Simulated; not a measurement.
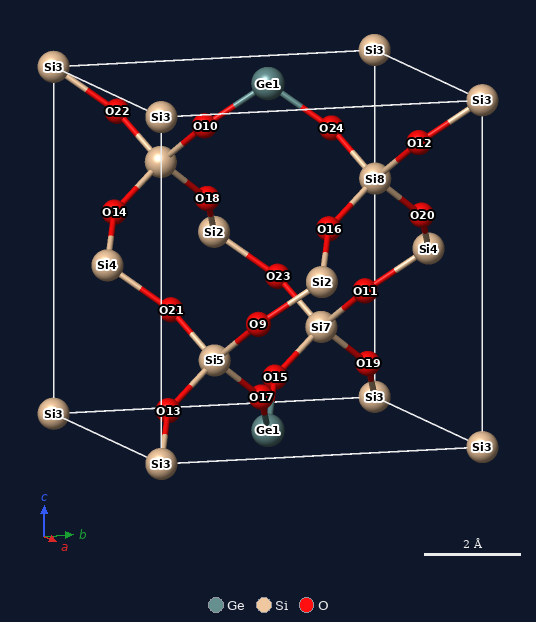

*The structure as given in the input (ball-and-stick view of the cell of the calculation, seen slightly off an axis; atoms are numbered from 1 in the order of the input).*

Near neighbours in the crystal (not all of them lie inside the picture): Ge has 4 O at 1.63 Å; Si has 4 O at 1.63 Å; O has 2 Si at 1.63 Å; O has 1 Ge at 1.63 Å and 1 Si at 1.63 Å.

# Geometry relaxation, with input and output: GeSi7O16 (part 1 of 2)

- system: GeSi7O16 (defect cell, 24 atoms in the cell)
- method: DFT PBE, scalar-relativistic, plane waves, PAW, no spin polarisation

The structure derives from a Materials Project entry. It belongs to a series of runs on one base structure; here: Ge_Si, charge +0, atoms relaxed at the host's cell. Figures and captions count atoms from 1; the log counts them from 0 in places.

### The input
```yaml
crystal:
  lattice:
    - [5.0262964608, -5.0262964608, 0.0]
    - [-5.0262964608, -5.0262964608, 0.0]
    - [0.0, 0.0, -7.3717295607]
  atoms:
    - { symbol: Ge, position: [0.5, 0.5, 0.0] }
    - { symbol: Si, position: [0.0, 0.5, 0.5] }
    - { symbol: Si, position: [0.0, 1.0, 1.0] }
    - { symbol: Si, position: [0.5, 1.0, 0.5] }
    - { symbol: Si, position: [0.75, 0.25, 0.25] }
    - { symbol: Si, position: [0.25, 0.25, 0.75] }
    - { symbol: Si, position: [0.25, 0.75, 0.25] }
    - { symbol: Si, position: [0.75, 0.75, 0.75] }
    - { symbol: O, position: [0.9212397464, 0.3287602536, 0.375] }
    - { symbol: O, position: [0.4212397464, 0.3287602536, 0.875] }
    - { symbol: O, position: [0.4212397464, 0.8287602536, 0.375] }
    - { symbol: O, position: [0.9212397464, 0.8287602536, 0.875] }
    - { symbol: O, position: [0.8287602536, 0.0787602536, 0.125] }
    - { symbol: O, position: [0.3287602536, 0.0787602536, 0.625] }
    - { symbol: O, position: [0.3287602536, 0.5787602536, 0.125] }
    - { symbol: O, position: [0.8287602536, 0.5787602536, 0.625] }
    - { symbol: O, position: [0.6712397464, 0.4212397464, 0.125] }
    - { symbol: O, position: [0.1712397464, 0.4212397464, 0.625] }
    - { symbol: O, position: [0.1712397464, 0.9212397464, 0.125] }
    - { symbol: O, position: [0.6712397464, 0.9212397464, 0.625] }
    - { symbol: O, position: [0.5787602536, 0.1712397464, 0.375] }
    - { symbol: O, position: [0.0787602536, 0.1712397464, 0.875] }
    - { symbol: O, position: [0.0787602536, 0.6712397464, 0.375] }
    - { symbol: O, position: [0.5787602536, 0.6712397464, 0.875] }
  host:
    lattice:
      - [-2.5131482304, 2.5131482304, 3.6858647803]
      - [2.5131482304, -2.5131482304, 3.6858647803]
      - [2.5131482304, 2.5131482304, -3.6858647803]
    atoms:
      - { symbol: Si, position: [0.0, 0.0, 0.0] }
      - { symbol: Si, position: [0.75, 0.25, 0.5] }
      - { symbol: O, position: [0.375, 0.2174794929, 0.3424794929] }
      - { symbol: O, position: [0.9674794929, 0.625, 0.8424794929] }
      - { symbol: O, position: [0.7825205071, 0.125, 0.1575205071] }
      - { symbol: O, position: [0.875, 0.0325205071, 0.6575205071] }
basis:
  ecutwfc: 420
  xc_grid: 2
kpoints:
  mp_grid: { grid: [2, 2, 2], shift: [0.5, 0.5, 0.5] }
hamiltonian:
  xc: pbe
scf:
  occupations: { method: gaussian, width: 0.02 }
output:
  forces: true
  stress: false
  eigenvalues: true
  charged_corrections: { defect_position: [0.5, 0.5, 0.0] }
  write_density: true
  write_potential: true
  elf: true
  volumetric_format: npy
relax:
  adjacent_minimum: "off"
  f_tol: 0.03
  max_steps: 40
```

Machine: 8 threads of Arm Neoverse V1, 24 GiB of memory available, shared host.

Launch command:
```bash
dft run input.yaml --threads 8 --pin off --max-ram 16384MiB --backend cpu --events-out ev --progress --plain --runs-dir out
```

### Log
```
Engine: dft, aarch64-unknown-linux-gnu
Pseudopotentials: kind: paw
Pseudopotential: Ge, paw, valence charge 14, recommended cutoff 420 eV (normal), Ge.paw
Pseudopotential: Si, paw, valence charge 4, recommended cutoff 420 eV (normal), Si.paw
Pseudopotential: O, paw, valence charge 6, recommended cutoff 420 eV (normal), O.paw
Functional definition: PBE
  parameter kappa = 0.804
  parameter beta = 0.06672455060314922
  exchange = pbe_x(kappa = kappa, mu = beta*pi^2/3)
  correlation = pbe_c(beta = beta)
Crystal: 24 atoms, lattice volume = 372.474 Å³
Basis set: ecut = 420 eV, 7285 PW (Γ), exchange–correlation on 96×96×100 points (8 copies of the dense FFT grid, shifted against one another)
Bands: 93, of which v1, the nominal top of the filled ones, is band 69 counted from 1 (68 counted from 0)
Symmetry: 4 space group operations
Space group: P-4 (ITA 81), of the structure as read, at distance tolerance 7.2e-5 Å
k-points: 1 of 8 (time reversal used)
Non-local potential: Ge, projectors of the file, l = 0: 2, l = 1: 2, l = 2: 3, l = 3: 1
Non-local potential: Si, projectors of the file, l = 0: 2, l = 1: 2, l = 2: 2
Non-local potential: O, projectors of the file, l = 0: 2, l = 1: 2, l = 2: 1
PAW form: soft (Blöchl's): semilocal exchange-correlation on the pseudo side does not see the compensation charge
PAW one-centre angular grid: Ge, 590 points (default); XC on 64 Gauss nodes
PAW one-centre angular grid: Si, 110 points (default); XC on 64 Gauss nodes
PAW one-centre angular grid: O, 110 points (default); XC on 64 Gauss nodes
Initial density: superposition of atomic densities (neutral atoms: chi_scale 0, normalization atom), corrected by the library's trained network
Initial wavefunctions: pseudopotential atomic-orbital guess
Functional: x = pbe(κ = 0.804, μ = 0.2195149727645171), c = pbe(β = 0.06672455060314922)
SCF iter   1: F=—  HF=-17847.138240 eV  |F-HF|=—  |Δ(HF+E_count)|=         —  Δρ=9.79e-4  dr2=1.11e-3  ethr=1.77e-3  ⟨swp⟩=6.0  Hψ=437  notcnv=0  defer=12
preconditioner: auto → Resta (q_TF=auto, 2.312 Å⁻¹)  ε∞=2.7  [insulator: Δε(μ)=6.620 eV  Ē_g=17.571 eV  σ=0.020 eV  W_gap=1.00  n_scr=80 (ndim 8)  ℏωp=22.6 eV  f_vac=0.277  D(μ)=0.00/eV (n_scr^D=0)  ε∞_Penn≈2.7]
SCF iter   2: F=—  HF=-17847.144139 eV  |F-HF|=—  |Δ(HF+E_count)|=   5.90e-3  Δρ=5.15e-4  dr2=3.19e-4  ethr=8.01e-7  ⟨swp⟩=3.0  Hψ=182  notcnv=0  defer=20
SCF iter   3: F=—  HF=-17847.146171 eV  |F-HF|=—  |Δ(HF+E_count)|=   2.03e-3  Δρ=1.43e-4  dr2=5.04e-5  ethr=2.31e-7  ⟨swp⟩=2.0  Hψ=141  notcnv=0  defer=20
iter 4 did not close the SCF: its close was put off for the readings that it lacked (scf_convergence_deferred on its scf_iter line)
SCF iter   4: F=-17847.146212 eV  HF=-17847.146208 eV  |F-HF|=3.73e-6  |Δ(HF+E_count)|=   3.70e-5  Δρ=4.52e-5  dr2=5.26e-6  ethr=3.65e-8  ⟨swp⟩=2.0  Hψ=137  notcnv=0  defer=20
iter 5 did not close the SCF: its close was put off for the readings that it lacked (scf_convergence_deferred on its scf_iter line)
SCF iter   5: F=-17847.146213 eV  HF=-17847.146212 eV  |F-HF|=1.44e-6  |Δ(HF+E_count)|=   3.92e-6  Δρ=1.59e-5  dr2=7.67e-7  ethr=3.81e-9  ⟨swp⟩=2.0  Hψ=121  notcnv=0  defer=20
SCF iter   6: F=-17847.146213 eV  HF=-17847.146213 eV  |F-HF|=2.25e-8  |Δ(HF+E_count)|=   1.54e-6  Δρ=6.10e-6  dr2=1.20e-7  ethr=5.56e-10  ⟨swp⟩=17.0  Hψ=837  notcnv=0
SCF 1 converged in 6 iterations: F = -17847.146213 eV  dr2 = 1.20e-7
  greatest PAW one-centre occupation: 0.999 electrons in one spin orbital (limit 2), on the Ge atom at site 0 (counted from 0), in its partial waves of l = 2
relax step   1: F+E_penalty+E_count = -17847.14621335 eV  Δ(F+E_penalty+E_count) = +0.000e0 eV  max|allowed force component| = 4.061e0 eV/Å  Δτ_max = 0.0000 Å  (6 SCF iters, dr2 threshold 2.25e-5 eV, accepted)
Initial density: handed on by an earlier stage of this run
Initial wavefunctions: those handed on with the density
iter 1 solved again at ethr=1.05e-4 eV; its pass at ethr=3.10e-3 eV (dr2=1.45e-1 eV) is discarded
SCF iter   1: F=—  HF=-17847.981359 eV  |F-HF|=—  |Δ(HF+E_count)|=         —  Δρ=7.36e-3  dr2=1.50e-1  ethr=1.05e-4  ⟨swp⟩=2.0  Hψ=325  notcnv=0  defer=20
preconditioner: auto → Resta (q_TF=auto, 2.312 Å⁻¹)  ε∞=2.7  [insulator: Δε(μ)=6.536 eV  Ē_g=17.527 eV  σ=0.020 eV  W_gap=1.00  n_scr=80 (ndim 8)  ℏωp=22.6 eV  f_vac=0.274  D(μ)=0.00/eV (n_scr^D=0)  ε∞_Penn≈2.7]
SCF iter   2: F=—  HF=-17847.939235 eV  |F-HF|=—  |Δ(HF+E_count)|=   4.21e-2  Δρ=2.91e-3  dr2=1.86e-2  ethr=1.05e-4  ⟨swp⟩=3.0  Hψ=150  notcnv=0  defer=20
SCF iter   3: F=—  HF=-17847.935684 eV  |F-HF|=—  |Δ(HF+E_count)|=   3.55e-3  Δρ=1.05e-3  dr2=2.18e-3  ethr=1.35e-5  ⟨swp⟩=2.0  Hψ=145  notcnv=0  defer=20
SCF iter   4: F=—  HF=-17847.935557 eV  |F-HF|=—  |Δ(HF+E_count)|=   1.27e-4  Δρ=2.85e-4  dr2=2.06e-4  ethr=1.58e-6  ⟨swp⟩=2.0  Hψ=126  notcnv=0  defer=20
SCF iter   5: F=-17847.935581 eV  HF=-17847.935598 eV  |F-HF|=1.69e-5  |Δ(HF+E_count)|=   4.08e-5  Δρ=8.10e-5  dr2=2.45e-5  ethr=7.25e-8  ⟨swp⟩=21.0  Hψ=995  notcnv=0
SCF 2 converged in 5 iterations: F = -17847.935581 eV  dr2 = 2.45e-5
relax step   2: F+E_penalty+E_count = -17847.93558071 eV  Δ(F+E_penalty+E_count) = -7.894e-1 eV  max|allowed force component| = 1.576e0 eV/Å  Δτ_max = 0.0551 Å  (5 SCF iters, dr2 threshold 1.00e-4 eV, accepted)
SCF iter   1: F=—  HF=-17848.222838 eV  |F-HF|=—  |Δ(HF+E_count)|=         —  Δρ=6.56e-3  dr2=1.03e-1  ethr=9.65e-4  ⟨swp⟩=4.0  Hψ=198  notcnv=0  defer=20
preconditioner: auto → Resta (q_TF=auto, 2.312 Å⁻¹)  ε∞=2.7  [insulator: Δε(μ)=6.289 eV  Ē_g=17.471 eV  σ=0.020 eV  W_gap=1.00  n_scr=80 (ndim 8)  ℏωp=22.6 eV  f_vac=0.271  D(μ)=0.00/eV (n_scr^D=0)  ε∞_Penn≈2.7]
SCF iter   2: F=—  HF=-17848.194446 eV  |F-HF|=—  |Δ(HF+E_count)|=   2.84e-2  Δρ=2.63e-3  dr2=1.52e-2  ethr=7.47e-5  ⟨swp⟩=3.0  Hψ=150  notcnv=0  defer=20
SCF iter   3: F=—  HF=-17848.191669 eV  |F-HF|=—  |Δ(HF+E_count)|=   2.78e-3  Δρ=9.83e-4  dr2=1.87e-3  ethr=1.10e-5  ⟨swp⟩=2.0  Hψ=128  notcnv=0  defer=20
SCF iter   4: F=—  HF=-17848.191517 eV  |F-HF|=—  |Δ(HF+E_count)|=   1.51e-4  Δρ=2.63e-4  dr2=1.64e-4  ethr=1.35e-6  ⟨swp⟩=2.0  Hψ=124  notcnv=0  defer=20
SCF iter   5: F=-17848.191542 eV  HF=-17848.191551 eV  |F-HF|=8.71e-6  |Δ(HF+E_count)|=   3.31e-5  Δρ=6.14e-5  dr2=1.58e-5  ethr=7.25e-8  ⟨swp⟩=21.0  Hψ=981  notcnv=0
SCF 3 converged in 5 iterations: F = -17848.191542 eV  dr2 = 1.58e-5
relax step   3: F+E_penalty+E_count = -17848.19154183 eV  Δ(F+E_penalty+E_count) = -2.560e-1 eV  max|allowed force component| = 4.932e-1 eV/Å  Δτ_max = 0.0549 Å  (5 SCF iters, dr2 threshold 1.00e-4 eV, accepted)
iter 1 solved again at ethr=3.77e-4 eV; its pass at ethr=3.10e-3 eV (dr2=5.20e-1 eV) is discarded
SCF iter   1: F=—  HF=-17848.394471 eV  |F-HF|=—  |Δ(HF+E_count)|=         —  Δρ=1.58e-2  dr2=5.22e-1  ethr=3.77e-4  ⟨swp⟩=1.0  Hψ=368  notcnv=0  defer=18
preconditioner: auto → Resta (q_TF=auto, 2.312 Å⁻¹)  ε∞=2.7  [insulator: Δε(μ)=5.895 eV  Ē_g=17.277 eV  σ=0.020 eV  W_gap=1.00  n_scr=80 (ndim 8)  ℏωp=22.6 eV  f_vac=0.263  D(μ)=0.00/eV (n_scr^D=0)  ε∞_Penn≈2.7]
SCF iter   2: F=—  HF=-17848.279830 eV  |F-HF|=—  |Δ(HF+E_count)|=   1.15e-1  Δρ=7.95e-3  dr2=1.36e-1  ethr=3.77e-4  ⟨swp⟩=3.0  Hψ=128  notcnv=0  defer=18
SCF iter   3: F=—  HF=-17848.260186 eV  |F-HF|=—  |Δ(HF+E_count)|=   1.96e-2  Δρ=2.69e-3  dr2=1.82e-2  ethr=9.86e-5  ⟨swp⟩=2.0  Hψ=128  notcnv=0  defer=20
SCF iter   4: F=—  HF=-17848.256162 eV  |F-HF|=—  |Δ(HF+E_count)|=   4.02e-3  Δρ=5.82e-4  dr2=7.96e-4  ethr=1.32e-5  ⟨swp⟩=2.0  Hψ=148  notcnv=0  defer=20
SCF iter   5: F=—  HF=-17848.256424 eV  |F-HF|=—  |Δ(HF+E_count)|=   2.61e-4  Δρ=1.65e-4  dr2=7.88e-5  ethr=5.77e-7  ⟨swp⟩=2.0  Hψ=138  notcnv=0  defer=20
SCF iter   6: F=-17848.256441 eV  HF=-17848.256434 eV  |F-HF|=6.82e-6  |Δ(HF+E_count)|=   1.06e-5  Δρ=5.83e-5  dr2=1.12e-5  ethr=1.73e-8  ⟨swp⟩=23.0  Hψ=1133  notcnv=0
SCF 4 converged in 6 iterations: F = -17848.256441 eV  dr2 = 1.12e-5
relax step   4: F+E_penalty+E_count = -17848.25644105 eV  Δ(F+E_penalty+E_count) = -6.490e-2 eV  max|allowed force component| = 7.602e-1 eV/Å  Δτ_max = 0.1683 Å  (6 SCF iters, dr2 threshold 2.38e-5 eV, accepted)
SCF iter   1: F=—  HF=-17848.323374 eV  |F-HF|=—  |Δ(HF+E_count)|=         —  Δρ=3.79e-3  dr2=3.57e-2  ethr=1.92e-4  ⟨swp⟩=3.0  Hψ=187  notcnv=0  defer=20
preconditioner: auto → Resta (q_TF=auto, 2.312 Å⁻¹)  ε∞=2.7  [insulator: Δε(μ)=5.856 eV  Ē_g=17.392 eV  σ=0.020 eV  W_gap=1.00  n_scr=80 (ndim 8)  ℏωp=22.6 eV  f_vac=0.262  D(μ)=0.00/eV (n_scr^D=0)  ε∞_Penn≈2.7]
SCF iter   2: F=—  HF=-17848.315127 eV  |F-HF|=—  |Δ(HF+E_count)|=   8.25e-3  Δρ=1.83e-3  dr2=9.72e-3  ethr=2.59e-5  ⟨swp⟩=3.0  Hψ=167  notcnv=0  defer=20
SCF iter   3: F=—  HF=-17848.312916 eV  |F-HF|=—  |Δ(HF+E_count)|=   2.21e-3  Δρ=7.63e-4  dr2=1.65e-3  ethr=7.04e-6  ⟨swp⟩=2.0  Hψ=125  notcnv=0  defer=20
SCF iter   4: F=—  HF=-17848.312521 eV  |F-HF|=—  |Δ(HF+E_count)|=   3.95e-4  Δρ=1.59e-4  dr2=9.51e-5  ethr=1.20e-6  ⟨swp⟩=2.0  Hψ=133  notcnv=0  defer=20
SCF iter   5: F=-17848.312519 eV  HF=-17848.312539 eV  |F-HF|=1.96e-5  |Δ(HF+E_count)|=   1.79e-5  Δρ=9.15e-5  dr2=2.27e-5  ethr=4.10e-8  ⟨swp⟩=23.0  Hψ=1074  notcnv=0
SCF 5 converged in 5 iterations: F = -17848.312519 eV  dr2 = 2.27e-5
relax step   5: F+E_penalty+E_count = -17848.31251927 eV  Δ(F+E_penalty+E_count) = -5.608e-2 eV  max|allowed force component| = 9.393e-2 eV/Å  Δτ_max = 0.0284 Å  (5 SCF iters, dr2 threshold 5.66e-5 eV, accepted)
SCF iter   1: F=—  HF=-17848.314143 eV  |F-HF|=—  |Δ(HF+E_count)|=         —  Δρ=8.01e-4  dr2=1.67e-3  ethr=1.31e-5  ⟨swp⟩=3.0  Hψ=186  notcnv=0  defer=20
preconditioner: auto → Resta (q_TF=auto, 2.312 Å⁻¹)  ε∞=2.7  [insulator: Δε(μ)=5.895 eV  Ē_g=17.370 eV  σ=0.020 eV  W_gap=1.00  n_scr=80 (ndim 8)  ℏωp=22.6 eV  f_vac=0.264  D(μ)=0.00/eV (n_scr^D=0)  ε∞_Penn≈2.7]
SCF iter   2: F=—  HF=-17848.313714 eV  |F-HF|=—  |Δ(HF+E_count)|=   4.29e-4  Δρ=3.93e-4  dr2=4.25e-4  ethr=1.21e-6  ⟨swp⟩=2.0  Hψ=155  notcnv=0  defer=20
SCF iter   3: F=—  HF=-17848.313623 eV  |F-HF|=—  |Δ(HF+E_count)|=   9.17e-5  Δρ=1.83e-4  dr2=7.88e-5  ethr=3.08e-7  ⟨swp⟩=2.0  Hψ=139  notcnv=0  defer=20
SCF iter   4: F=—  HF=-17848.313692 eV  |F-HF|=—  |Δ(HF+E_count)|=   6.91e-5  Δρ=3.55e-5  dr2=2.51e-6  ethr=5.71e-8  ⟨swp⟩=2.0  Hψ=142  notcnv=0  defer=20
SCF iter   5: F=—  HF=-17848.313692 eV  |F-HF|=—  |Δ(HF+E_count)|=   6.30e-7  Δρ=1.01e-5  dr2=3.17e-7  ethr=1.82e-9  ⟨swp⟩=2.0  Hψ=117  notcnv=0  defer=20
SCF iter   6: F=-17848.313692 eV  HF=-17848.313692 eV  |F-HF|=1.32e-9  |Δ(HF+E_count)|=   5.60e-8  Δρ=3.79e-6  dr2=4.75e-8  ethr=7.25e-11  ⟨swp⟩=17.0  Hψ=775  notcnv=0
SCF 6 converged in 6 iterations: F = -17848.313692 eV  dr2 = 4.75e-8
relax step   6: F+E_penalty+E_count = -17848.31369238 eV  Δ(F+E_penalty+E_count) = -1.173e-3 eV  max|allowed force component| = 2.088e-2 eV/Å  Δτ_max = 0.0064 Å  (6 SCF iters, accepted)
```

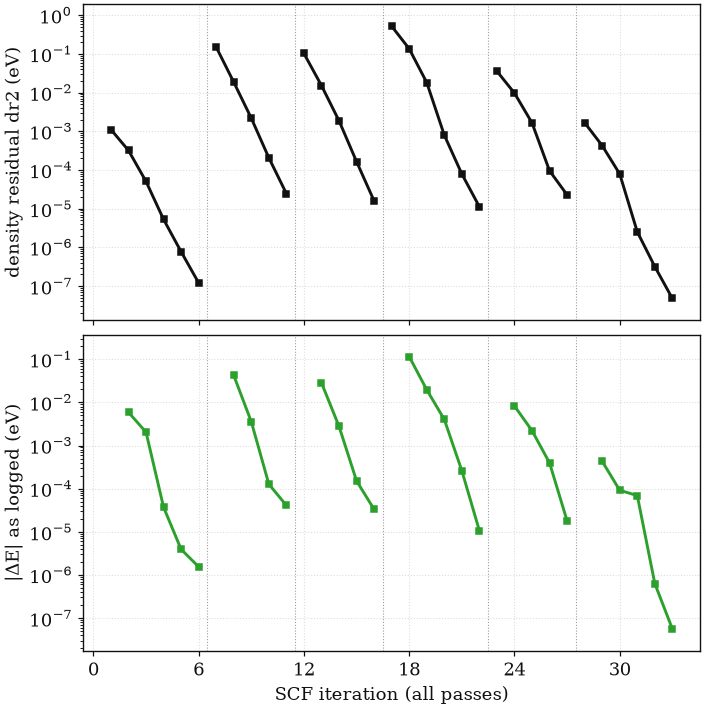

*Convergence of the self-consistent field: density residual dr2 and size of the energy change against the SCF iteration. The dotted lines part the SCF passes of the relaxation: geometry steps, rejected trials and re-solves on a re-selected basis.*

The 6 passes take 5 to 6 iterations each, 33 in all.

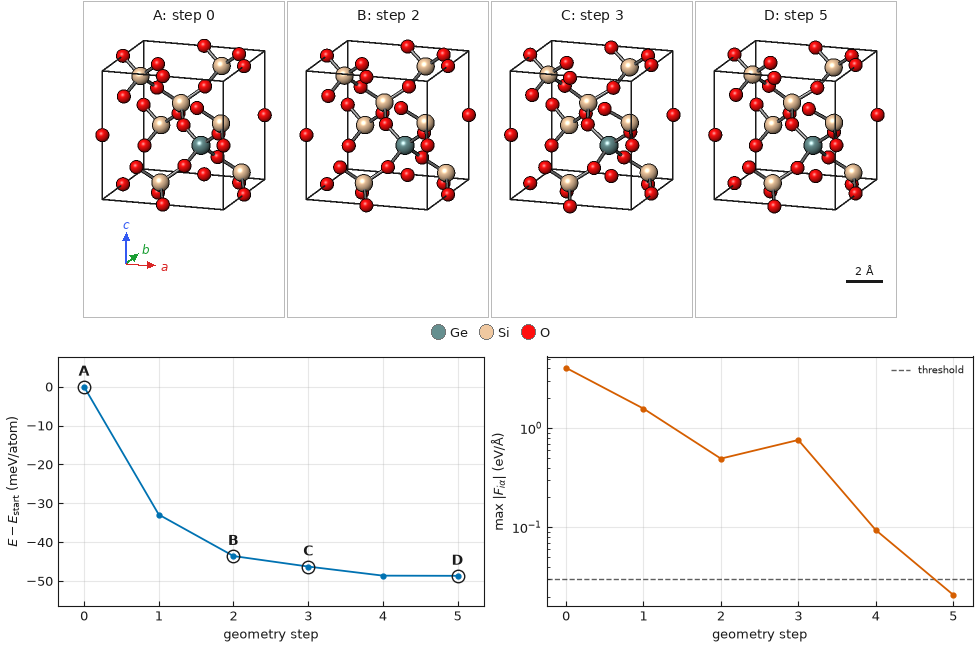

*Frames of the relaxation (ball-and-stick view of the cell of the calculation (origin shifted), seen slightly off an axis) above the curves, on which the letters mark them (the first geometry is step 0 here and step 1 in the log).*

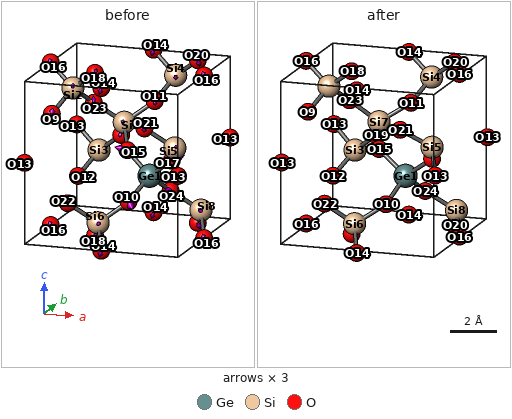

*Before (left) and after (right) the relaxation, at one scale (ball-and-stick view of the cell of the calculation (origin shifted), seen slightly off an axis). The pink arrows give the displacements, magnified 3 times.*

The largest moves, 0.21 Å, are those of O10, O15, O17 and O24. By element the largest moves are O 0.21 Å, Si 0.08 Å. Ge stays in place. The lattice vectors keep their values. Among the contacts that change: Ge1–O10 1.626 → 1.754 Å, Si3–O12 1.626 → 1.622 Å. Among the angles that change: Ge1–O15–Si7 146.8° → 136.0°, Si4–O14–Si6 146.8° → 144.4°, Si3–O12–Si8 146.8° → 149.1°. After 5 geometry steps the energy has fallen by 48.6 meV per atom. The largest force component goes from 4.1 to 0.021 eV/Å. (Atoms are counted from 1 in the order of the input.)

```
SCF converged after 6 iterations
Free energy (F): -17848.313692 eV
Harris-Foulkes:  -17848.313692 eV  (|F-HF|=1.32e-9)
Internal energy: -17848.313692 eV  (E = F + TS)
E sigma→0 (E₀):  -17848.313692 eV
Fermi energy:    3.580349 eV
--- Per-component energies (eV) ---
  E_band       = -971.547042
  E_kinetic    = 3270.036196
  E_local      = -12747.159251  (includes V_loc(G=0)·N_el)
  E_nonlocal   = 1361.335567
  E_hartree    = 4990.711963
  E_xc         = -1648.152477
  E_vxc        = -1906.428173  (∫ρ·V_xc dr)
  E_paw        = -8160.824690  (= ΣΔE_a)
  E_vpaw       = -930.798810  (= ΣTr[D̂ρ^β])
  E_aug_tail   = 0.041438  (compensation charges beyond the density's cutoff)
  E_ewald      = -4914.302439
  E_smearing   = -0.000000  (= −TS)
  E_closure    = -0.000000  (closes the sum)
  Σ components = -17848.313692   (vs F -17848.313692, Δ=0.00e0)
```

Timing: the PBE relaxation behind this (24 atoms in its input) needed 7.2 s of wall time on 8 threads of Arm Neoverse V1. The machine was shared, so the time is rough. The program was a development build.
